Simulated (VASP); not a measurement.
# GaP: change of polarisation, branches joined against displacement, fitted and tested on a withheld row

System: GaP, 1 Ga and 1 P in the cell, space group F-43m. Cell as run: a = 3.854, b = 3.854, c = 3.854 Å, angles 60.0, 60.0, 60.0°, 2 atoms. From the study “GaP: polarisation by the Berry phase”.

Method: Born charge from Berry-phase polarisation, PBE; plane waves and PAW (VASP 6.6.1).

Computed values, one withheld:

| displacement (Å) | change of polarisation, branches joined (μC/cm²) |
| --- | --- |
| -0.04 | ? |
| -0.02 | -1.724 |
| 0 | 0.000 |
| 0.02 | 1.723 |
| 0.04 | 3.447 |

Choose a law, fit it, and give the withheld change of polarisation, branches joined (displacement = -0.04 Å).

**Law.** For small displacements the polarisation changes in proportion to them, with the effective charge as the constant. In symbols, ΔP = c0 + c1 u, with change of polarisation, branches joined in μC/cm².

**Fit.** Least squares on 4 rows: the means are 0.01 for u and 0.8615 for the value; the sums about the means are Sxx = 0.002 and Sxy = 0.17236. So c1 = Sxy/Sxx = 86.18 and c0 = 0.8615 − c1 × 0.01 = -3.0000e-4.

| displacement (Å) | computed | fit | computed − fit |
| --- | --- | --- | --- |
| -0.02 | -1.724 | -1.7239 | -0.0001 |
| 0 | 0.000 | -0.0003 | 0.0003 |
| 0.02 | 1.723 | 1.7233 | -0.0003 |
| 0.04 | 3.447 | 3.4469 | 0.0001 |

The slope is 86.18 μC/cm² per Å; times the cell's volume, 40.48 Å³, over 1602 it is a dipole of 2.18 e Å a cell per Å of this displacement.

**Prediction.** At displacement = -0.04 Å the law predicts -3.4475 μC/cm². The computed value is -3.454 μC/cm², 0.0065 below the prediction (0.2 % of it). The row lies beyond the fitted rows, so this is an extrapolation. The miss is 29 times the rms residual of the fit, 0.0002.

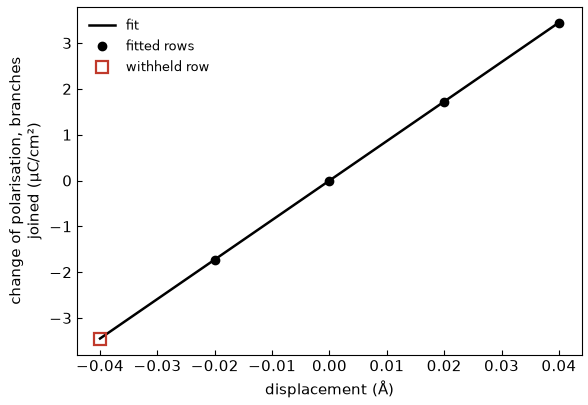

The rows, the fitted law and the withheld row.

Measured cost of this study's runs, whether or not they are used above (VASP, PBE, GaP, 2 atoms, k-mesh 8×8×8, cutoff 400 eV), all on 2 MPI ranks of AMD EPYC 7R43 (Zen 3), shared host:

| run | runs | wall time |
| --- | --- | --- |
| SCF | 6 | 9.6 to 57 s each |
| dielectric response | 1 | 3.1 min |

[Hosts, paths, dates, database ids (printed as entryN), source tags and the programs' standing remarks are cut or masked in the printed files.]
